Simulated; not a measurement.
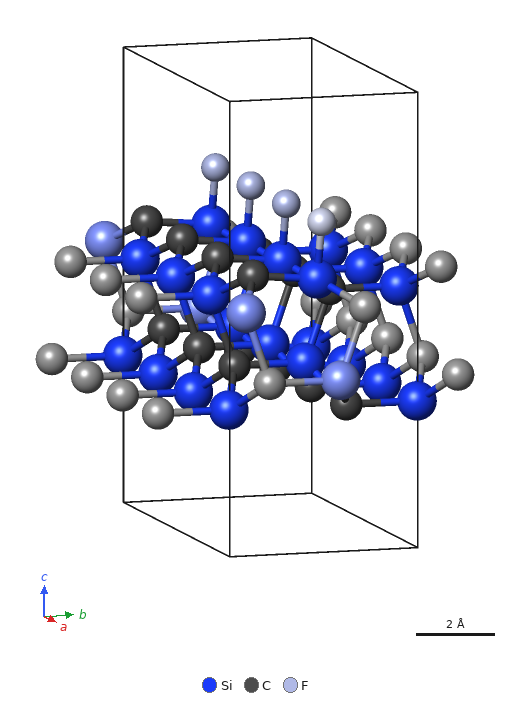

Fig. 1: The structure as given in the input (ball-and-stick view of the 3 × 1 repeat of the cell, with the vacuum cut short, seen slightly off an axis; neighbours outside the cell are drawn fainter). An atom can appear more than once, as a periodic image.

## Si$_{4}$C$_{4}$F: geometry relaxation (part 1 of 3)

Si$_{4}$C$_{4}$F (slab, 9 atoms in the cell), computed with DFT PBE, scalar-relativistic, plane waves, PAW, PAW set soft_1, spin-polarised.

The structure derives from an entry of the Crystallography Open Database. The input holds or restrains some coordinates. Forces given for the steps count only the free coordinates. Figures and captions count atoms from 1; the log counts them from 0 in places.

Log:
```
Engine: dft, x86_64-unknown-linux-gnu
Pseudopotentials: kind: paw
Pseudopotential: Si, paw, valence charge 4, recommended cutoff 420 eV (normal), [file]
Pseudopotential: C, paw, valence charge 4, recommended cutoff 420 eV (normal), [file]
Pseudopotential: F, paw, valence charge 7, recommended cutoff 420 eV (normal), [file]
Functional definition: PBE
  parameter kappa = 0.804
  parameter beta = 0.06672455060314922
  exchange = pbe_x(kappa = kappa, mu = beta*pi^2/3)
  correlation = pbe_c(beta = beta)
Crystal: 9 atoms, lattice volume = 297.587 Å³
Basis set: ecut = 420 eV, 5805 PW (Γ), exchange–correlation on 48×72×256 points (8 copies of the dense FFT grid, shifted against one another)
Bands: 29, of which v1, the nominal top of the filled ones, is band 20 counted from 1 (19 counted from 0)
Symmetry: 1 space group operations
k-points: 23 of 45 (time reversal used)
Non-local potential: Si, projectors of the file, l = 0: 2, l = 1: 2, l = 2: 1
Non-local potential: C, projectors of the file, l = 0: 2, l = 1: 2, l = 2: 1
Non-local potential: F, projectors of the file, l = 0: 2, l = 1: 2, l = 2: 1
PAW form: soft (Blöchl's): semilocal exchange-correlation on the pseudo side does not see the compensation charge
PAW one-centre angular grid: Si, 110 points (default); XC on 64 Gauss nodes
PAW one-centre angular grid: C, 110 points (default); XC on 64 Gauss nodes
PAW one-centre angular grid: F, 110 points (default); XC on 64 Gauss nodes
Initial density: superposition of atomic densities (neutral atoms: chi_scale 0, normalization atom)
Starting moments: Σ|m| = 1 μB on 1 of 9 sites
Initial wavefunctions: pseudopotential atomic-orbital guess
Functional: x = pbe(κ = 0.804, μ = 0.2195149727645171), c = pbe(β = 0.06672455060314922)
SCF iter   1: F=—  HF=-4359.615025 eV  |F-HF|=—  |Δ(HF+E_count)|=         —  Δρ=5.11e-2 (↑4.13e-2 ↓5.11e-2)  dr2=3.56e1  dr2_m=1.07e0  M=0.133 μB ∫|m|=0.251 μB  β_m=0.30  ethr=3.10e-3  p=0.000 e·Å  D=2.18e-8 V/Å  ΔV_dip=-0.00 eV  dr2_dipole=4.02e0  V_vac-E_F(+/−)=9.45/9.45 eV  ⟨swp⟩=9.2  Hψ=9719  notcnv=0  defer=41
efield: sawtooth ramp at fractional position 0.8194 (placed from the atoms, in the widest stretch of the axis that holds none; the zero of the levels goes with the place), width 0.0400; the density the first Hamiltonian is built on has a dipole p = 0.000 e·Å; the dipole correction subtracts the counter field D = 2.18e-8 V/Å, which shifts the + side's vacuum level by -0.00 eV against the − side's; the planar-averaged density in the ramp window peaks in size at 1.6e-8 e/Å³
preconditioner: auto → LDOS  [metal: Δε(μ)=0.025 eV  Ē_g=11.936 eV  σ=0.050 eV  W_gap=0.28  n_scr=28 (ndim 8)  ℏωp=13.1 eV  f_vac=0.583  D(μ)=6.88/eV (n_scr^D=32)]
spin=Collinear: LDOS preconditioning applied to the charge; magnetization (m = ρ↑ − ρ↓) channel mixes plain (no charge-response kernel on spin).
SCF iter   2: F=—  HF=-4354.285976 eV  |F-HF|=—  |Δ(HF+E_count)|=    5.33e0  Δρ=3.12e-2 (↑2.57e-2 ↓3.12e-2)  dr2=1.36e1  dr2_m=5.50e-1  M=0.185 μB ∫|m|=0.274 μB  β_m=0.30  ethr=3.10e-3  p=-0.046 e·Å  D=-2.78e-2 V/Å  ΔV_dip=0.53 eV  dr2_dipole=1.92e0  V_vac-E_F(+/−)=8.63/8.10 eV  ⟨swp⟩=3.2  Hψ=3087  notcnv=0  defer=169  κ⁻¹=1.0e0(r=1)
SCF iter   3: F=—  HF=-4351.797862 eV  |F-HF|=—  |Δ(HF+E_count)|=    2.49e0  Δρ=1.55e-2 (↑1.55e-2 ↓1.32e-2)  dr2=1.53e0  dr2_m=2.74e-1  M=0.192 μB ∫|m|=0.275 μB  β_m=0.30  ethr=3.10e-3  p=-0.133 e·Å  D=-8.10e-2 V/Å  ΔV_dip=1.54 eV  dr2_dipole=1.90e-2  V_vac-E_F(+/−)=7.63/6.10 eV  ⟨swp⟩=6.1  Hψ=3680  notcnv=0  defer=172  κ⁻¹=1.2e-2(r=2)
SCF iter   4: F=—  HF=-4351.699222 eV  |F-HF|=—  |Δ(HF+E_count)|=   9.86e-2  Δρ=1.02e-2 (↑1.02e-2 ↓9.50e-3)  dr2=7.52e-1  dr2_m=1.51e-1  M=0.202 μB ∫|m|=0.266 μB  β_m=0.30  ethr=3.10e-3  p=-0.136 e·Å  D=-8.28e-2 V/Å  ΔV_dip=1.57 eV  dr2_dipole=1.32e-1  V_vac-E_F(+/−)=7.67/6.10 eV  ⟨swp⟩=3.1  Hψ=2107  notcnv=0  defer=169  κ⁻¹=1.2e-2(r=3)
SCF iter   5: F=—  HF=-4351.692870 eV  |F-HF|=—  |Δ(HF+E_count)|=   6.35e-3  Δρ=7.12e-3 (↑7.12e-3 ↓6.77e-3)  dr2=3.05e-1  dr2_m=8.38e-2  M=0.204 μB ∫|m|=0.259 μB  β_m=0.30  ethr=1.93e-3  p=-0.171 e·Å  D=-1.04e-1 V/Å  ΔV_dip=1.97 eV  dr2_dipole=4.62e-2  V_vac-E_F(+/−)=7.53/5.56 eV  ⟨swp⟩=3.7  Hψ=2283  notcnv=0  defer=163  κ⁻¹=5.2e-4(r=4)
SCF iter   6: F=—  HF=-4351.699913 eV  |F-HF|=—  |Δ(HF+E_count)|=   7.04e-3  Δρ=4.83e-3 (↑4.83e-3 ↓4.36e-3)  dr2=3.80e-2  dr2_m=4.74e-2  M=0.217 μB ∫|m|=0.270 μB  β_m=0.30  ethr=7.81e-4  p=-0.208 e·Å  D=-1.26e-1 V/Å  ΔV_dip=2.40 eV  dr2_dipole=2.66e-3  V_vac-E_F(+/−)=7.52/5.13 eV  ⟨swp⟩=4.4  Hψ=2102  notcnv=0  defer=166  κ⁻¹=1.7e-4(r=5)
SCF iter   7: F=—  HF=-4351.710031 eV  |F-HF|=—  |Δ(HF+E_count)|=   1.01e-2  Δρ=3.52e-3 (↑3.52e-3 ↓3.37e-3)  dr2=2.57e-2  dr2_m=2.73e-2  M=0.242 μB ∫|m|=0.292 μB  β_m=1.20  ethr=9.75e-5  p=-0.210 e·Å  D=-1.28e-1 V/Å  ΔV_dip=2.43 eV  dr2_dipole=4.22e-3  V_vac-E_F(+/−)=7.54/5.11 eV  ⟨swp⟩=2.9  Hψ=1877  notcnv=0  defer=151
Mixer restart at iter 7: flushing history
spin-set hold released at iteration 7 (site moments contracting): the magnetisation degrees of freedom join the quasi-Newton model from the next iteration; the mixer history was flushed
SCF iter   8: F=—  HF=-4351.723082 eV  |F-HF|=—  |Δ(HF+E_count)|=   1.31e-2  Δρ=2.33e-3 (↑1.60e-3 ↓2.33e-3)  dr2=3.35e-2  dr2_m=6.78e-3  M=0.375 μB ∫|m|=0.429 μB  β_m=0.32  ethr=6.60e-5  p=-0.209 e·Å  D=-1.27e-1 V/Å  ΔV_dip=2.41 eV  dr2_dipole=7.45e-3  V_vac-E_F(+/−)=7.51/5.10 eV  ⟨swp⟩=2.1  Hψ=2150  notcnv=0  defer=151
density mixer auto → msr1: a metal under ldos (density of states about μ 0.74 of a free-electron gas's, 28 screened modes)
SCF iter   9: F=—  HF=-4351.728485 eV  |F-HF|=—  |Δ(HF+E_count)|=   5.40e-3  Δρ=2.20e-3 (↑1.55e-3 ↓2.20e-3)  dr2=2.78e-2  dr2_m=6.79e-3  M=0.412 μB ∫|m|=0.468 μB  β_m=0.66  ethr=6.60e-5  p=-0.207 e·Å  D=-1.26e-1 V/Å  ΔV_dip=2.39 eV  dr2_dipole=6.17e-3  V_vac-E_F(+/−)=7.50/5.11 eV  ⟨swp⟩=1.2  Hψ=1227  notcnv=0  defer=150
SCF iter  10: F=—  HF=-4351.762807 eV  |F-HF|=—  |Δ(HF+E_count)|=   3.43e-2  Δρ=2.48e-3 (↑1.82e-3 ↓2.48e-3)  dr2=2.47e-2  dr2_m=1.16e-2  M=0.732 μB ∫|m|=0.810 μB  β_m=0.83  ethr=6.60e-5  p=-0.203 e·Å  D=-1.24e-1 V/Å  ΔV_dip=2.34 eV  dr2_dipole=6.60e-3  V_vac-E_F(+/−)=7.47/5.13 eV  ⟨swp⟩=2.7  Hψ=2335  notcnv=0  defer=150
SCF iter  11: F=—  HF=-4351.778815 eV  |F-HF|=—  |Δ(HF+E_count)|=   1.60e-2  Δρ=1.81e-3 (↑1.56e-3 ↓1.81e-3)  dr2=8.88e-3  dr2_m=7.09e-3  M=0.832 μB ∫|m|=0.935 μB  β_m=0.36  ethr=6.34e-5  p=-0.198 e·Å  D=-1.21e-1 V/Å  ΔV_dip=2.29 eV  dr2_dipole=1.57e-3  V_vac-E_F(+/−)=7.47/5.18 eV  ⟨swp⟩=2.5  Hψ=2027  notcnv=0  defer=148
SCF iter  12: F=—  HF=-4351.797797 eV  |F-HF|=—  |Δ(HF+E_count)|=   1.90e-2  Δρ=1.22e-3 (↑1.22e-3 ↓1.17e-3)  dr2=2.56e-3  dr2_m=3.45e-3  M=0.984 μB ∫|m|=1.143 μB  β_m=0.96  ethr=2.28e-5  p=-0.194 e·Å  D=-1.18e-1 V/Å  ΔV_dip=2.24 eV  dr2_dipole=3.11e-4  V_vac-E_F(+/−)=7.42/5.18 eV  ⟨swp⟩=2.1  Hψ=2454  notcnv=0  defer=152
SCF iter  13: F=—  HF=-4351.804480 eV  |F-HF|=—  |Δ(HF+E_count)|=   6.68e-3  Δρ=8.17e-4 (↑4.30e-4 ↓8.17e-4)  dr2=1.48e-3  dr2_m=9.94e-4  M=1.000 μB ∫|m|=1.221 μB  β_m=0.98  ethr=6.56e-6  p=-0.195 e·Å  D=-1.18e-1 V/Å  ΔV_dip=2.25 eV  dr2_dipole=4.11e-5  V_vac-E_F(+/−)=7.40/5.15 eV  ⟨swp⟩=3.3  Hψ=2784  notcnv=0  defer=153
SCF iter  14: F=—  HF=-4351.804162 eV  |F-HF|=—  |Δ(HF+E_count)|=   3.18e-4  Δρ=8.30e-4 (↑8.01e-4 ↓8.30e-4)  dr2=1.77e-3  dr2_m=1.65e-3  M=0.999 μB ∫|m|=1.220 μB  β_m=0.99  ethr=3.79e-6  p=-0.195 e·Å  D=-1.19e-1 V/Å  ΔV_dip=2.25 eV  dr2_dipole=2.56e-4  V_vac-E_F(+/−)=7.43/5.18 eV  ⟨swp⟩=2.0  Hψ=2351  notcnv=0  defer=153
SCF iter  15: F=—  HF=-4351.802581 eV  |F-HF|=—  |Δ(HF+E_count)|=   1.58e-3  Δρ=1.06e-3 (↑1.06e-3 ↓1.02e-3)  dr2=6.20e-4  dr2_m=2.86e-3  M=0.997 μB ∫|m|=1.226 μB  β_m=0.98  ethr=3.79e-6  p=-0.198 e·Å  D=-1.20e-1 V/Å  ΔV_dip=2.28 eV  dr2_dipole=9.84e-5  V_vac-E_F(+/−)=7.46/5.18 eV  ⟨swp⟩=2.0  Hψ=2207  notcnv=0  defer=153
SCF iter  16: F=—  HF=-4351.807676 eV  |F-HF|=—  |Δ(HF+E_count)|=   5.09e-3  Δρ=4.06e-4 (↑3.62e-4 ↓4.06e-4)  dr2=5.41e-4  dr2_m=3.21e-4  M=1.000 μB ∫|m|=1.298 μB  β_m=0.99  ethr=1.59e-6  p=-0.199 e·Å  D=-1.21e-1 V/Å  ΔV_dip=2.30 eV  dr2_dipole=3.48e-6  V_vac-E_F(+/−)=7.44/5.14 eV  ⟨swp⟩=3.7  Hψ=2958  notcnv=0  defer=153
SCF iter  17: F=—  HF=-4351.808150 eV  |F-HF|=—  |Δ(HF+E_count)|=   4.74e-4  Δρ=3.03e-4 (↑3.03e-4 ↓2.55e-4)  dr2=4.21e-4  dr2_m=1.88e-4  M=1.000 μB ∫|m|=1.353 μB  β_m=1.00  ethr=1.39e-6  p=-0.199 e·Å  D=-1.21e-1 V/Å  ΔV_dip=2.30 eV  dr2_dipole=9.71e-5  V_vac-E_F(+/−)=7.41/5.11 eV  ⟨swp⟩=3.6  Hψ=2920  notcnv=0  defer=153
SCF iter  18: F=—  HF=-4351.808361 eV  |F-HF|=—  |Δ(HF+E_count)|=   2.11e-4  Δρ=1.13e-4 (↑1.13e-4 ↓9.82e-5)  dr2=9.98e-5  dr2_m=2.51e-5  M=1.000 μB ∫|m|=1.345 μB  β_m=0.89  ethr=1.08e-6  p=-0.199 e·Å  D=-1.21e-1 V/Å  ΔV_dip=2.29 eV  dr2_dipole=2.05e-5  V_vac-E_F(+/−)=7.42/5.13 eV  ⟨swp⟩=2.1  Hψ=1944  notcnv=0  defer=153
SCF iter  19: F=—  HF=-4351.808377 eV  |F-HF|=—  |Δ(HF+E_count)|=   1.55e-5  Δρ=5.65e-5 (↑4.50e-5 ↓5.65e-5)  dr2=1.67e-5  dr2_m=5.92e-6  M=1.000 μB ∫|m|=1.347 μB  β_m=0.75  ethr=2.56e-7  p=-0.198 e·Å  D=-1.21e-1 V/Å  ΔV_dip=2.29 eV  dr2_dipole=1.16e-6  V_vac-E_F(+/−)=7.42/5.13 eV  ⟨swp⟩=2.1  Hψ=1942  notcnv=0  defer=153
SCF iter  20: F=—  HF=-4351.808381 eV  |F-HF|=—  |Δ(HF+E_count)|=   4.08e-6  Δρ=1.12e-5 (↑1.12e-5 ↓1.12e-5)  dr2=2.86e-7  dr2_m=2.95e-7  M=1.000 μB ∫|m|=1.343 μB  β_m=0.80  ethr=4.01e-8  p=-0.198 e·Å  D=-1.21e-1 V/Å  ΔV_dip=2.29 eV  dr2_dipole=3.36e-10  V_vac-E_F(+/−)=7.42/5.13 eV  ⟨swp⟩=28.5  Hψ=17762  notcnv=0
SCF iter  21: F=-4351.808382 eV  HF=-4351.808382 eV  |F-HF|=5.60e-10  |Δ(HF+E_count)|=   1.37e-6  Δρ=7.33e-6 (↑3.30e-6 ↓7.33e-6)  dr2=2.58e-7  dr2_m=5.80e-8  M=1.000 μB ∫|m|=1.344 μB  ethr=7.34e-10  p=-0.198 e·Å  D=-1.21e-1 V/Å  ΔV_dip=2.29 eV  dr2_dipole=6.28e-9  V_vac-E_F(+/−)=7.42/5.13 eV  ⟨swp⟩=15.9  Hψ=12282  notcnv=0
SCF 1 converged in 21 iterations: F = -4351.808382 eV  dr2 = 2.58e-7
  greatest PAW one-centre occupation: 0.934 electrons in one spin orbital (limit 2), on the F atom at site 8 (counted from 0), in its partial waves of l = 0
relax step   1: F+E_penalty+E_count = -4351.80838248 eV  Δ(F+E_penalty+E_count) = +0.000e0 eV  max|allowed force component| = 1.239e0 eV/Å  Δτ_max = 0.0000 Å  (21 SCF iters, dr2 threshold 1.56e-5 eV, accepted)
Initial density: handed on by an earlier stage of this run
Starting moments: Σ|m| = 1 μB on 1 of 9 sites; this step starts from the density that it was given
Initial wavefunctions: those handed on with the density
iter 1 solved again at ethr=5.28e-6 eV; its pass at ethr=3.10e-3 eV (dr2=2.06e-3 eV) is discarded
```

Cost: the PBE relaxation behind this (9 atoms in its input) took 73 s on 2 threads of Intel Xeon 6975P-C (Granite Rapids), with a peak memory of 0.74 GiB. Command: `dft run input.yaml --threads 2 --pin off --max-ram 6144MiB --backend cpu --events-out ev --progress --plain --runs-dir out`. The host was shared, so the time is rough. The program was a development build.
